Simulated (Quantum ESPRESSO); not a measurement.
# Li2O (Fm-3m): zone-centre phonons

Aim: the zone-centre modes of Li2O (Fm-3m).

Calculated with Quantum ESPRESSO 7.5; DFT LDA, scalar-relativistic, plane waves, JTH PAW pseudopotentials.

The experiments to compare with:

For Li2O, antifluorite (reference compound, spectrum in the supplementary information), “Metastable Cation-Disordered Niobium Tungsten Oxides as Li-ion Battery Anode Materials” (2023, arxiv:2306.08735) gives, by Raman spectroscopy: Raman mode (T2g) about 520 cm⁻¹ [reference compound quoted in passing for comparison; spectrum shown only in the …].

**1. Starting point**

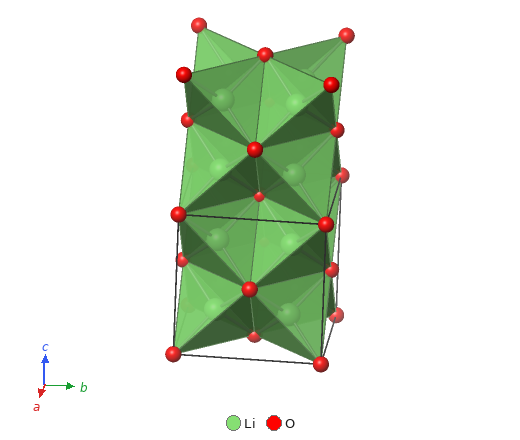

The starting structure, seen slightly off an axis (lithium green, oxygen red). 1×1×2 cells are drawn. This picture shows the conventional cell, with its axes. Some periodic images of atoms are drawn too.

**2. A probe with smearing**

Before anything dear is run, a loose run with smearing shows whether this is a metal and how far the cell is from rest.

The input, probe.in:

```
&control
   calculation = 'scf'
   prefix = 'x'
   outdir = './tmp'
   pseudo_dir = './pseudo'
   tprnfor = .true.
   tstress = .true.
   verbosity = 'high'
/
&system
   ibrav = 0
   nat = 3
   ntyp = 2
   ecutwfc = 60.0
   ecutrho = 480.0
   occupations = 'smearing'
   smearing = 'gaussian'
   degauss = 0.01
/
&electrons
   conv_thr = 1.0d-07
   mixing_beta = 0.7
   electron_maxstep = 100
/
ATOMIC_SPECIES
 Li      6.9400  Li.upf
 O      15.9990  O.upf
CELL_PARAMETERS angstrom
    -2.305000000    0.000000000    2.305000000
     0.000000000    2.305000000    2.305000000
    -2.305000000    2.305000000    0.000000000
ATOMIC_POSITIONS crystal
 Li     0.750000000   0.750000000   0.750000000
 Li     0.250000000   0.250000000   0.250000000
 O      0.000000000   0.000000000   0.000000000
K_POINTS automatic
 6 6 6 0 0 0
```

Run with:

```console
$ OMP_NUM_THREADS=1 mpirun -n 4 pw.x -nk 4 -in probe.in > probe.out
```

What it wrote:

```text
[banners, grids, parts of the stress and lines that vanish by symmetry left out]
Program PWSCF v.7.5
     file Li.upf: wavefunction(s)  1S 2S 0S 2P 0P renormalized
     file O.upf: wavefunction(s)  0S 2P 0P renormalized
[...]
kinetic-energy cutoff     =      60.0000  Ry
     charge density cutoff     =     480.0000  Ry
     scf convergence threshold =      1.0E-07
[...]
Exchange-correlation= SLA PW NOGX NOGC
                           (   1   4   0   0   0   0   0)
[...]
48 Sym. Ops., with inversion, found
[...]
(     0          1          0      )
                  (     0          0          1      )
[...]
(  0.0000000  1.0000000  0.0000000 )
                  ( -0.0000000 -0.0000000  1.0000000 )
[...]
(     1          0         -1      )
                  (     0          0         -1      )
[...]
(     0          1         -1      )
                  (     0          1          0      )
[...]
( -1.0000000  0.0000000  0.0000000 )
                  (  0.0000000  1.0000000 -0.0000000 )
[...]
number of k points=    16  Gaussian smearing, width (Ry)=  0.0100
[...]
End of self-consistent calculation
[...]
the Fermi energy is     3.7684 ev
!    total energy              =     -70.65787478 Ry
[...]
convergence has been achieved in   7 iterations
[...]
atom    1 type  1   force =     0.00000000    0.00000000   -0.00000000
     atom    2 type  1   force =     0.00000000   -0.00000000    0.00000000
     atom    3 type  2   force =    -0.00000000   -0.00000000   -0.00000000
[...]
Total force =     0.000000     Total SCF correction =     0.000000
[...]
total   stress  (Ry/bohr**3)                   (kbar)     P=      -57.10
[...]
XML data file, charge density, pseudopotentials, collected wavefunctions

   JOB DONE.
```

Run time: 1.9 s. Hardware: 4 MPI ranks of Arm Neoverse V1, shared host.

Read from the output:

```yaml
volume_per_atom: 8.164 Å³
pressure: -5.71 GPa
gap_on_the_k_mesh: 4.808 eV
```

A gap of 4.8 eV opens on this mesh, so the crystal is taken as an insulator; the start stands at -5.7 GPa.

**3. Relaxation**

The relaxation runs at a cutoff a fifth above that of the response, since stress converges more slowly with the basis than frequencies do. Forces and stress are brought to rest with tight thresholds.

The input, relax.in:

```
&control
   calculation = 'vc-relax'
   prefix = 'x'
   outdir = './tmp'
   pseudo_dir = './pseudo'
   tprnfor = .true.
   tstress = .true.
   forc_conv_thr = 2.0d-05
   etot_conv_thr = 1.0d-07
   nstep = 40
/
&system
   ibrav = 0
   nat = 3
   ntyp = 2
   ecutwfc = 72
   ecutrho = 576.0
   occupations = 'fixed'
   nbnd = 8
/
&electrons
   conv_thr = 1.0d-11
   mixing_beta = 0.7
   electron_maxstep = 100
/
&ions
/
&cell
   press_conv_thr = 0.2
/
ATOMIC_SPECIES
 Li      6.9400  Li.upf
 O      15.9990  O.upf
CELL_PARAMETERS angstrom
    -2.305000000    0.000000000    2.305000000
     0.000000000    2.305000000    2.305000000
    -2.305000000    2.305000000    0.000000000
ATOMIC_POSITIONS crystal
 Li     0.750000000   0.750000000   0.750000000
 Li     0.250000000   0.250000000   0.250000000
 O      0.000000000   0.000000000   0.000000000
K_POINTS automatic
 8 8 8 0 0 0
```

Run with:

```console
$ OMP_NUM_THREADS=1 mpirun -n 4 pw.x -nk 4 -in relax.in > relax.out
```

What it wrote:

```text
[banners, grids, parts of the stress and lines that vanish by symmetry left out]
[banner, memory and clock lines left out]
Program PWSCF v.7.5

[...]
kinetic-energy cutoff     =      72.0000  Ry
     charge density cutoff     =     576.0000  Ry
     scf convergence threshold =      1.0E-11
[...]
energy convergence thresh.=      1.0E-07
     force convergence thresh. =      2.0E-05
     press convergence thresh. =      2.0E-01
     Exchange-correlation= SLA PW NOGX NOGC
                           (   1   4   0   0   0   0   0)
[...]
48 Sym. Ops., with inversion, found
[...]
number of k points=    29
[...]
End of self-consistent calculation
[...]
highest occupied, lowest unoccupied level (ev):     2.5884    7.3967
!    total energy              =     -70.65856827 Ry
[...]
convergence has been achieved in  10 iterations
[...]
atom    1 type  1   force =     0.00000000    0.00000000   -0.00000000
     atom    2 type  1   force =    -0.00000000   -0.00000000    0.00000000
     atom    3 type  2   force =    -0.00000000    0.00000000   -0.00000000
     Total force =     0.000000     Total SCF correction =     0.000000
[...]
total   stress  (Ry/bohr**3)                   (kbar)     P=      -54.52
[...]
number of bfgs steps    =   0
[...]
CELL_PARAMETERS (angstrom)
[...]
ATOMIC_POSITIONS (crystal)
Li               0.7500000000        0.7500000000        0.7500000000
Li               0.2500000000        0.2500000000        0.2500000000
O               -0.0000000000        0.0000000000        0.0000000000
[...]
New effective cutoffs (rho, wfc):  586.67   73.33
[...]
End of self-consistent calculation
[...]
highest occupied, lowest unoccupied level (ev):     2.7836    7.6416
!    total energy              =     -70.65993229 Ry
[...]
convergence has been achieved in   9 iterations
[...]
atom    1 type  1   force =    -0.00000000   -0.00000000   -0.00000000
     atom    2 type  1   force =     0.00000000    0.00000000    0.00000000
     atom    3 type  2   force =     0.00000000    0.00000000    0.00000000
     Total force =     0.000000     Total SCF correction =     0.000000
[...]
total   stress  (Ry/bohr**3)                   (kbar)     P=      -33.14
[...]
number of bfgs steps    =   1
[...]
CELL_PARAMETERS (angstrom)
[...]
ATOMIC_POSITIONS (crystal)
Li               0.7500000000        0.7500000000        0.7500000000
[...]
New effective cutoffs (rho, wfc):  603.24   75.40
[...]
End of self-consistent calculation
[...]
highest occupied, lowest unoccupied level (ev):     3.0879    8.0191
!    total energy              =     -70.66061822 Ry
[...]
convergence has been achieved in  12 iterations
[...]
atom    1 type  1   force =     0.00000000   -0.00000000    0.00000000
     atom    2 type  1   force =    -0.00000000   -0.00000000    0.00000000
     atom    3 type  2   force =     0.00000000    0.00000000   -0.00000000
     Total force =     0.000000     Total SCF correction =     0.000000
[...]
total   stress  (Ry/bohr**3)                   (kbar)     P=        3.73
[...]
number of bfgs steps    =   2
[...]
CELL_PARAMETERS (angstrom)
[...]
ATOMIC_POSITIONS (crystal)
[...]
New effective cutoffs (rho, wfc):  601.57   75.20
[...]
End of self-consistent calculation
[...]
highest occupied, lowest unoccupied level (ev):     3.0570    7.9810
!    total energy              =     -70.66062587 Ry
[...]
convergence has been achieved in  10 iterations
[...]
atom    1 type  1   force =    -0.00000000   -0.00000000    0.00000000
     atom    2 type  1   force =     0.00000000    0.00000000    0.00000000
     atom    3 type  2   force =    -0.00000000   -0.00000000    0.00000000
     Total force =     0.000000     Total SCF correction =     0.000000
[...]
total   stress  (Ry/bohr**3)                   (kbar)     P=       -0.21
[...]
number of bfgs steps    =   3
[...]
CELL_PARAMETERS (angstrom)
[...]
ATOMIC_POSITIONS (crystal)
[...]
New effective cutoffs (rho, wfc):  601.66   75.21
[...]
End of self-consistent calculation
[...]
highest occupied, lowest unoccupied level (ev):     3.0587    7.9831
!    total energy              =     -70.66062589 Ry
[...]
convergence has been achieved in   9 iterations
[...]
atom    1 type  1   force =     0.00000000    0.00000000   -0.00000000
     atom    2 type  1   force =    -0.00000000   -0.00000000    0.00000000
     atom    3 type  2   force =     0.00000000    0.00000000   -0.00000000
     Total force =     0.000000     Total SCF correction =     0.000000
[...]
total   stress  (Ry/bohr**3)                   (kbar)     P=       -0.00
[...]
bfgs converged in   5 scf cycles and   4 bfgs steps
[...]
End of BFGS Geometry Optimization
     Final enthalpy           =     -70.6606258935 Ry
     File ./tmp/x.bfgs deleted, as requested
[...]
CELL_PARAMETERS (angstrom)
[...]
ATOMIC_POSITIONS (crystal)
[...]
Li               0.2500000000        0.2500000000        0.2500000000
O               -0.0000000000        0.0000000000        0.0000000000
[...]
Final scf calculation at the relaxed structure.
[...]
kinetic-energy cutoff     =      72.0000  Ry
     charge density cutoff     =     576.0000  Ry
     scf convergence threshold =      1.0E-13
[...]
press convergence thresh. =      2.0E-01
     Exchange-correlation= SLA PW NOGX NOGC
                           (   1   4   0   0   0   0   0)
[...]
48 Sym. Ops., with inversion, found
[...]
number of k points=    29
[...]
End of self-consistent calculation
[...]
highest occupied, lowest unoccupied level (ev):     3.0586    7.9831
!    total energy              =     -70.66055951 Ry
[...]
convergence has been achieved in  12 iterations
[...]
atom    1 type  1   force =     0.00000000    0.00000000   -0.00000000
     atom    2 type  1   force =    -0.00000000   -0.00000000    0.00000000
     atom    3 type  2   force =     0.00000000    0.00000000   -0.00000000
     Total force =     0.000000     Total SCF correction =     0.000000
[...]
total   stress  (Ry/bohr**3)                   (kbar)     P=       -0.28
[...]
XML data file, charge density, pseudopotentials, collected wavefunctions
```

Wall time 19 s (4 MPI ranks).

The steps of the relaxation:

| step | energy less that of the first step (eV) | largest force (eV/Å) | pressure (GPa) | volume (Å³) |
| --- | --- | --- | --- | --- |
| 1 | 0.0000 | 0.0000 | -5.45 | 24.49 |
| 2 | -0.0186 | 0.0000 | -3.31 | 23.82 |
| 3 | -0.0279 | 0.0000 | 0.37 | 22.84 |
| 4 | -0.0280 | 0.0000 | -0.02 | 22.94 |
| 5 | -0.0280 | 0.0000 | 0.00 | 22.93 |
| 6 | -0.0271 | 0.0000 | -0.03 | 22.93 |

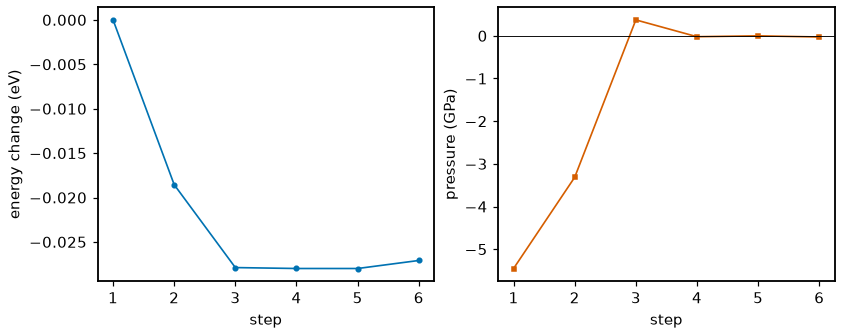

Energy and pressure along the relaxation.

| conventional cell, symmetrised | before | after | change |
| --- | --- | --- | --- |
| a (Å) | 4.610 | 4.510 | -2.2 % |
| b (Å) | 4.610 | 4.510 | -2.2 % |
| c (Å) | 4.610 | 4.510 | -2.2 % |
| volume (Å³/atom) | 8.16 | 7.64 | -6.4 % |

The relaxed structure:

```
CELL_PARAMETERS angstrom
-2.25501 0.00000 2.25501
0.00000 2.25501 2.25501
-2.25501 2.25501 0.00000
ATOMIC_POSITIONS crystal
Li 0.75000 0.75000 0.75000
Li 0.25000 0.25000 0.25000
O 0.00000 0.00000 0.00000
```

The last row of the table of steps is pw.x's closing run on a basis chosen anew for the final cell, so its energy can jump.

This step gave:

| Property | Result |
| --- | --- |
| volume per atom | 7.645 Å³ |
| pressure | -0.02800 GPa |
| gap on the k-mesh | 4.925 eV |

The volume changes by -6.4 % from the cell with which this run began.

**4. Self-consistent run for the response**

Perturbation theory inherits every error of the wavefunctions, so the threshold is set near the limit of the arithmetic. With a gap, occupations are fixed, which also allows the response to an electric field.

The input, scf.in:

```
&control
   calculation = 'scf'
   prefix = 'x'
   outdir = './tmp'
   pseudo_dir = './pseudo'
   tprnfor = .true.
   tstress = .true.
/
&system
   ibrav = 0
   nat = 3
   ntyp = 2
   ecutwfc = 60.0
   ecutrho = 480.0
   occupations = 'fixed'
   nbnd = 8
/
&electrons
   conv_thr = 1.0d-12
   mixing_beta = 0.7
   electron_maxstep = 100
/
ATOMIC_SPECIES
 Li      6.9400  Li.upf
 O      15.9990  O.upf
CELL_PARAMETERS angstrom
    -2.255013431    0.000000000    2.255013431
     0.000000000    2.255013431    2.255013431
    -2.255013431    2.255013431    0.000000000
ATOMIC_POSITIONS crystal
 Li     0.750000000   0.750000000   0.750000000
 Li     0.250000000   0.250000000   0.250000000
 O      0.000000000   0.000000000   0.000000000
K_POINTS automatic
 8 8 8 0 0 0
```

Run with:

```console
$ OMP_NUM_THREADS=1 mpirun -n 4 pw.x -nk 4 -in scf.in > scf.out
```

What it wrote:

```text
[banners, grids, parts of the stress and lines that vanish by symmetry left out]
[banner, memory and clock lines left out]
Program PWSCF v.7.5

[...]
kinetic-energy cutoff     =      60.0000  Ry
     charge density cutoff     =     480.0000  Ry
     scf convergence threshold =      1.0E-12
[...]
Exchange-correlation= SLA PW NOGX NOGC
                           (   1   4   0   0   0   0   0)
[...]
48 Sym. Ops., with inversion, found
[...]
number of k points=    29
[...]
End of self-consistent calculation
[...]
highest occupied, lowest unoccupied level (ev):     3.0587    7.9830
!    total energy              =     -70.65986881 Ry
[...]
convergence has been achieved in  12 iterations
[...]
atom    1 type  1   force =     0.00000000    0.00000000    0.00000000
     atom    2 type  1   force =    -0.00000000   -0.00000000    0.00000000
     atom    3 type  2   force =    -0.00000000    0.00000000    0.00000000
     Total force =     0.000000     Total SCF correction =     0.000000
[...]
total   stress  (Ry/bohr**3)                   (kbar)     P=       -3.42
[...]
XML data file, charge density, pseudopotentials, collected wavefunctions
```

It took 3.2 s on 4 MPI ranks; 12 s of CPU time.

Numbers from this step:

```yaml
pressure: -0.3420 GPa
gap_on_the_k_mesh: 4.924 eV
```

The cell stands at -0.34 GPa, close enough for stiff modes, while soft ones can move.

(Continued in part 2 of 4.)

[Host names and launcher messages were left out of these logs when they were recorded.]

[Logs are printed without paths, hosts, clocks, repeated set-up lines and the standing remarks that a program may print on its own settings, such as how far it seeks lower states.]

[Hosts, paths, dates, database ids (printed as entryN), source tags and the programs' standing remarks are cut or masked in the printed files.]
